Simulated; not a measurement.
The compound is Ti₄WC₅ (space group R-3m, No. 166), taken as coordinates from a relaxation with DFT PBEsol, scalar-relativistic, plane waves, PAW.

```
CELL_PARAMETERS angstrom
3.03657 0.00000 0.00000
-1.51828 2.62974 0.00000
0.00000 0.00000 37.37789
ATOMIC_POSITIONS crystal
Ti 0.00000 0.00000 0.90083
Ti 0.33333 0.66667 0.96702
Ti 0.00000 0.00000 0.69965
Ti 0.33333 0.66667 0.76584
W 0.66667 0.33333 0.83333
C 0.66667 0.33333 0.73330
C 0.66667 0.33333 0.93337
C 0.00000 0.00000 0.00000
C 0.00000 0.00000 0.79981
C 0.33333 0.66667 0.86685
Ti 0.66667 0.33333 0.23416
Ti 0.00000 0.00000 0.30035
Ti 0.66667 0.33333 0.03298
Ti 0.00000 0.00000 0.09917
W 0.33333 0.66667 0.16667
C 0.33333 0.66667 0.06663
C 0.33333 0.66667 0.26670
C 0.66667 0.33333 0.33333
C 0.66667 0.33333 0.13315
C 0.00000 0.00000 0.20019
Ti 0.33333 0.66667 0.56750
Ti 0.66667 0.33333 0.63368
Ti 0.33333 0.66667 0.36632
Ti 0.66667 0.33333 0.43250
W 0.00000 0.00000 0.50000
C 0.00000 0.00000 0.39997
C 0.00000 0.00000 0.60003
C 0.33333 0.66667 0.66667
C 0.33333 0.66667 0.46648
C 0.66667 0.33333 0.53352
```

Describe how the polyhedra about W are linked (bonds: C–W below 2.4 Å).

W: WC6 octahedron, sharing edges with six neighbours.

They form layers of edge-sharing octahedra parallel to (001). Their corner atoms also have Ti as close neighbours (those links are not drawn).

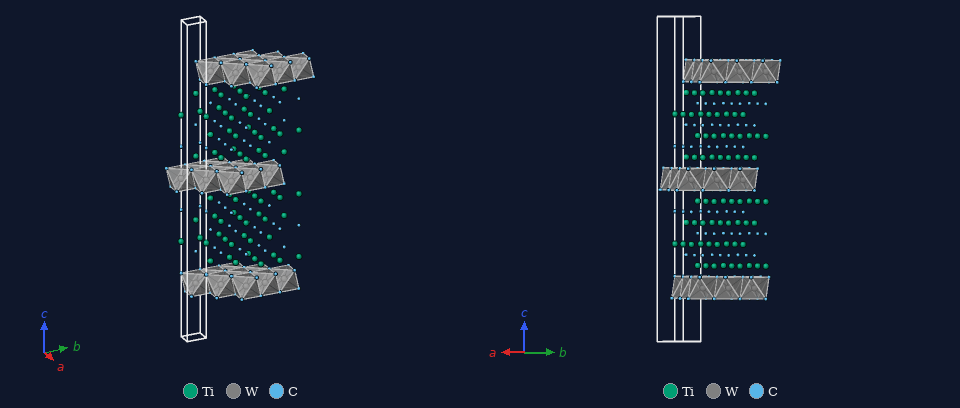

Polyhedra are drawn about W (bonds: C–W below 2.4 Å); other atoms are plain spheres. Two views of the same piece.

The PBEsol cell relaxation behind this (10 atoms in its input) took 3.4 min on 2 threads (processor not recorded). The program was a development build.
